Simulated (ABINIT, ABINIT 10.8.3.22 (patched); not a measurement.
**Quasiparticle gap of CsBr (Fm-3m) in ABINIT**

Aim: the G0W0 gap of CsBr (Fm-3m) on LDA, step by step.

Calculated with ABINIT 10.8.3.22 (patched build); LDA and many-body steps on it, plane waves.

## (1) Set-up

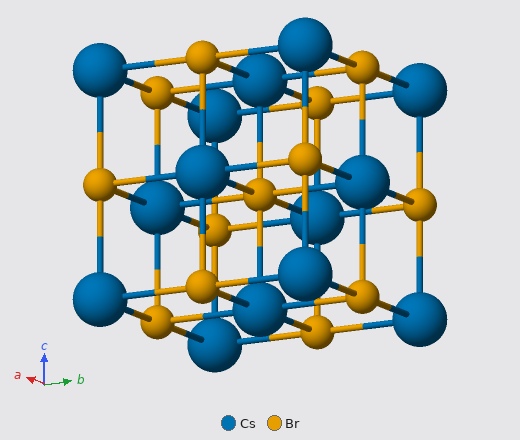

The starting structure, seen from a free direction (caesium blue, bromine orange). This picture shows the conventional cell, with its axes. Some periodic images of atoms are drawn too.

Structure file:

```cif
data_structure
_symmetry_space_group_name_H-M 'Fm-3m'
_symmetry_Int_Tables_number 225
_cell_length_a 7.3221
_cell_length_b 7.3221
_cell_length_c 7.3221
_cell_angle_alpha 90.000
_cell_angle_beta 90.000
_cell_angle_gamma 90.000
_cell_volume 392.56
loop_
_atom_site_label
_atom_site_type_symbol
_atom_site_symmetry_multiplicity
_atom_site_Wyckoff_symbol
_atom_site_fract_x
_atom_site_fract_y
_atom_site_fract_z
_atom_site_occupancy
Cs1 Cs 4 a 0.00000 0.00000 0.00000 1
Br1 Br 4 b 0.50000 0.00000 0.00000 1
```

The cell and positions are those that the Materials Project relaxed with its own functionals (PBE, PBE+U or r2SCAN), kept fixed. This is not the form that CsBr usually takes at ambient conditions. Spin-orbit coupling is left out unless a step names it.

## (2) Ground state

This step: ABINIT 10.8.3.22 (patched build); DFT, LDA, plane waves, norm-conserving pseudopotentials.

The ground-state density comes first.

run.abi

```
acell 3*1.0 Angstrom
rprim 
  -0.000000000000 3.661035059300 3.661035059300
  3.661035059300 -0.000000000000 3.661035059300
  3.661035059300 3.661035059300 -0.000000000000
ntypat 2
znucl 55 35
natom 2
typat 1 2
xred 
  0.000000000000 0.000000000000 0.000000000000
  0.500000000000 0.500000000000 0.500000000000
pp_dirpath "pseudos"
pseudos "Cs.upf, Br.upf"
ecut 18
ngkpt 6 6 6
nshiftk 1
shiftk 0 0 0
kptopt 1
chksymbreak 0
nband 13
occopt 1
tolvrs 1e-10
nstep 60
prtwf 0
optforces 0
optstress 0
indata_prefix "in"
outdata_prefix "out"
tmpdata_prefix "tmp"
```

Run with:

```
> abinit run.abi > log
```

Numbers of over 12 decimals in the logs are rounded to 6 here.

Output:

```text
.Version 10.8.3.22 of ABINIT. v10.8.2 released Aug 2026.

 Symmetries : space group Fm -3 m (#225); Bravais cF (face-center cubic)
================================================================================
 Values of the parameters that define the memory need of the present run
     intxc =       0    ionmov =       0      iscf =       7    lmnmax =       8
     lnmax =       8     mgfft =      40  mpssoang =       4    mqgrid =    3001
     natom =       2  nloc_mem =       1    nspden =       1   nspinor =       1
    nsppol =       1      nsym =      48    n1xccc =    2501    ntypat =       2
    occopt =       1   xclevel =       1
-    mband =          13        mffmem =           1         mkmem =          16
       mpw =        2429          nfft =       64000          nkpt =          16
================================================================================
  Rough estimation (10% accuracy) of disk space for files :
================================================================================

--------------------------------------------------------------------------------
------------- Echo of variables that govern the present computation ------------
--------------------------------------------------------------------------------
 -outvars: echo values of preprocessed input variables --------
            acell      1.8897261259E+00  1.8897261259E+00  1.8897261259E+00 Bohr

      chksymbreak           0
             ecut      1.80000000E+01 Hartree
-          fftalg         112

              ixc       -1012
              kpt      0.00000000E+00  0.00000000E+00  0.00000000E+00
                       1.66666667E-01  0.00000000E+00  0.00000000E+00
                       3.33333333E-01  0.00000000E+00  0.00000000E+00
                       5.00000000E-01  0.00000000E+00  0.00000000E+00
                       1.66666667E-01  1.66666667E-01  0.00000000E+00
                       3.33333333E-01  1.66666667E-01  0.00000000E+00
                       5.00000000E-01  1.66666667E-01  0.00000000E+00
                      -3.33333333E-01  1.66666667E-01  0.00000000E+00
                      -1.66666667E-01  1.66666667E-01  0.00000000E+00
   [... 5 further rows ...]
                      -3.33333333E-01  3.33333333E-01  1.66666667E-01
                      -3.33333333E-01  5.00000000E-01  1.66666667E-01
         kptrlatt        6    0    0      0    6    0      0    0    6
          kptrlen      5.87041769E+01
P           mkmem          16
            natom           2
            nband          13
            ngfft          40      40      40
             nkpt          16
            nstep          60
             nsym          48
           ntypat           2
              occ      2.000000  2.000000  2.000000  2.000000  2.000000  2.000000
                       2.000000  2.000000  0.000000  0.000000  0.000000  0.000000
                       0.000000
        optforces           0
        optstress           0
            prtwf           0
            rprim     -0.0000000000E+00  3.6610350593E+00  3.6610350593E+00
[...]
spgroup         225

           tolvrs      1.00000000E-10

             xred      0.0000000000E+00  0.0000000000E+00  0.0000000000E+00
[...]
znucl       55.00000   35.00000

================================================================================

 chkinp: Checking input parameters for consistency.

================================================================================
== DATASET  1 ==================================================================
-   mpi_nproc: 1, omp_nthreads: -1 (-1 if OMP is not activated)

--- !DatasetInfo
iteration_state: {dtset: 1, }
dimensions: {natom: 2, nkpt: 16, mband: 13, nsppol: 1, nspinor: 1, nspden: 1, mpw: 2429, }
cutoff_energies: {ecut:  18.0, pawecutdg:  -1.0, }
electrons: {nelect:   1.60000000E+01, charge:   0.00000000E+00, occopt:   1.00000000E+00, tsmear:   1.00000000E-02, }

 Real(R)+Recip(G) space primitive vectors, cartesian coordinates (Bohr,Bohr^-1):
 R(1)=  0.0000000  6.9183536  6.9183536  G(1)= -0.0722715  0.0722715  0.0722715
 R(2)=  6.9183536  0.0000000  6.9183536  G(2)=  0.0722715 -0.0722715  0.0722715
 R(3)=  6.9183536  6.9183536  0.0000000  G(3)=  0.0722715  0.0722715 -0.0722715
 Unit cell volume ucvol=  6.6227485E+02 bohr^3
 Angles (23,13,12)=  6.00000000E+01  6.00000000E+01  6.00000000E+01 degrees

 getcut: wavevector=  0.0000  0.0000  0.0000  ngfft=  40  40  40
         ecut(hartree)=     18.000   => boxcut(ratio)=   2.14063

--- Pseudopotential description ------------------------------------------------
- Cs Generated using ONCVPSP code by D. R. Hamann
- 55.00000   9.00000  201201                  znucl, zion, pspdat
12 -1012 3 -1 2328                            pspcod,pspxc,lmax,lloc,mmax
     nproj     2     2     2     2
  pspatm : epsatm=   21.68725381
         --- l  ekb(1:nproj) -->
[...]
pspatm: atomic psp has been read  and splines computed

- Br Generated using ONCVPSP code by D. R. Hamann
- 35.00000   7.00000  180309                  znucl, zion, pspdat
12 -1012 2 -1 1084                            pspcod,pspxc,lmax,lloc,mmax
     nproj     2     2     2     0
  pspatm : epsatm=   10.24179696
         --- l  ekb(1:nproj) -->
[...]
2    2.423121    0.400160
 pspatm: atomic psp has been read  and splines computed

   5.10864812E+02                                ecore*ucvol(ha*bohr**3)
--------------------------------------------------------------------------------

_setup2: Arith. and geom. avg. npw (full set) are    2414.532    2414.516

================================================================================

--- !BeginCycle
iteration_state: {dtset: 1, }
solver: {iscf: 7, nstep: 60, nline: 4, wfoptalg: 0, }
tolerances: {tolvrs: 1.00E-10, }

     iter   Etot(hartree)      deltaE(h)  residm     vres2
 ETOT  1  -39.331139502765    -3.933E+01 3.163E-02 6.890E+01
 ETOT  2  -39.350151989754    -1.901E-02 9.324E-04 1.159E+00
 ETOT  3  -39.350411719948    -2.597E-04 6.693E-04 4.397E-01
 ETOT  4  -39.350461695516    -4.998E-05 4.367E-04 4.351E-03
 ETOT  5  -39.350462100630    -4.051E-07 2.728E-04 9.689E-05
 ETOT  6  -39.350462120033    -1.940E-08 1.670E-04 1.239E-05
 ETOT  7  -39.350462121408    -1.375E-09 9.202E-05 5.046E-07
 ETOT  8  -39.350462121462    -5.415E-11 5.220E-05 1.909E-09
 ETOT  9  -39.350462121462     2.913E-13 2.767E-05 2.078E-11

 At SCF step    9       vres2   =  2.08E-11 < tolvrs=  1.00E-10 =>converged.

--- !ResultsGS
iteration_state: {dtset: 1, }
comment   : Summary of ground state results
lattice_vectors:
- [ -0.0000000,   6.9183536,   6.9183536, ]
- [  6.9183536,  -0.0000000,   6.9183536, ]
- [  6.9183536,   6.9183536,  -0.0000000, ]
lattice_lengths: [   9.78403,    9.78403,    9.78403, ]
lattice_angles: [ 60.000,  60.000,  60.000, ] # degrees, (23, 13, 12)
lattice_volume:   6.6227485E+02
convergence: {deltae:  2.913E-13, res2:  2.078E-11, residm:  2.767E-05, diffor:  0.000E+00, }
etotal    :  -3.93504621E+01
entropy   :   0.00000000E+00
fermie    :  -1.69195381E-02
cartesian_stress_tensor: null
pressure_GPa: null
xred      :
- [  0.0000E+00,   0.0000E+00,   0.0000E+00, Cs]
- [  5.0000E-01,   5.0000E-01,   5.0000E-01, Br]
cartesian_forces: null
force_length_stats: {min: null, max: null, mean: null, }

 Integrated electronic density in atomic spheres:
 ------------------------------------------------
 Atom  Sphere_radius  Integrated_density
    1        2.00000          4.39652092
    2        2.00000          4.15533413
================================================================================

 ----iterations are completed or convergence reached----

 Mean square residual over all n,k,spin=   14.918E-08; max=  27.666E-06
 reduced coordinates (array xred) for    2 atoms
       0.000000000000      0.000000000000      0.000000000000
       0.500000000000      0.500000000000      0.500000000000
 rms dE/dt=  0.0000E+00; max dE/dt=  0.0000E+00; dE/dt below (all hartree)
    1       0.000000000000      0.000000000000      0.000000000000
    2       0.000000000000      0.000000000000      0.000000000000

 cartesian coordinates (angstrom) at end:
    1      0.000000     0.000000     0.000000
    2      3.661035     3.661035     3.661035
 length scales=  1.889726125908  1.889726125908  1.889726125908 bohr
              =  1.000000000000  1.000000000000  1.000000000000 angstroms
 prteigrs : about to open file out_EIG
 Fermi (or HOMO) energy (hartree) =  -0.01692   Average Vxc (hartree)=  -0.27852
 Eigenvalues (hartree) for nkpt=  16  k points:
 kpt#   1, nband= 13, wtk=  0.00463, kpt=  0.0000  0.0000  0.0000 (reduced coord)
  -0.72975   -0.46150   -0.24050   -0.24050   -0.24050   -0.01692   -0.01692   -0.01692
   0.12785    0.21363    0.21363    0.21363    0.24385
 prteigrs : prtvol=0 or 1, do not print more k-points.

--- !EnergyTerms
iteration_state     : {dtset: 1, }
comment             : Components of total free energy in Hartree
kinetic             :  9.53913462749101E+00
hartree             :  5.90982683074274E+00
xc                  : -1.20532108943286E+01
Ewald energy        : -2.64997445774771E+01
psp_core            :  7.71378853407579E-01
local_psp           : -2.26971976465646E+01
non_local_psp       :  5.67935068526727E+00
total_energy        : -3.93504621214617E+01
total_energy_eV     : -1.07078062374494E+03
band_energy         : -4.00494831233688E+00

== END DATASET(S) ==============================================================
================================================================================

 -outvars: echo values of variables after computation  --------
           etotal     -3.9350462121E+01
            nband          13
             nkpt          16
          spgroup         225
 [... the other variables as echoed above ...]

 Calculation completed.
```

It took 15 s on 1 MPI rank of Arm Neoverse V2, shared host; peak memory 0.07 GiB.

Numbers from this step:

```yaml
total_energy: -1070.7806 eV
gap: 3.939 eV
k_of_the_valence_top: 0, 0, 0
k_of_the_conduction_bottom: 0, 0, 0
least_direct_gap: 3.939 eV
```

The gap is direct, at Γ.

[end of part 1 of 3]

[Paths, hosts, dates, memory and timing lines, banners, echoed tables and standing remarks are left out of the program output.]

[Logs are printed without paths, hosts, clocks, repeated set-up lines and the standing remarks that a program may print on its own settings, such as how far it seeks lower states.]

[Runs of the session that timed out or met a known fault of the program may be left out.]

[Hosts, paths, dates, database ids (printed as entryN), source tags and the programs' standing remarks are cut or masked in the printed files.]

[G0W0 gaps are taken among the corrected bands and points alone; a level outside them can change the order at an edge.]

[Where the unnamed code stands beside ABINIT at settings called matched, ABINIT's density can come from a denser mesh and the files from another edition; pairs whose starting gaps differed by over 0.03 eV were left out, so agreement reads better than it is.]
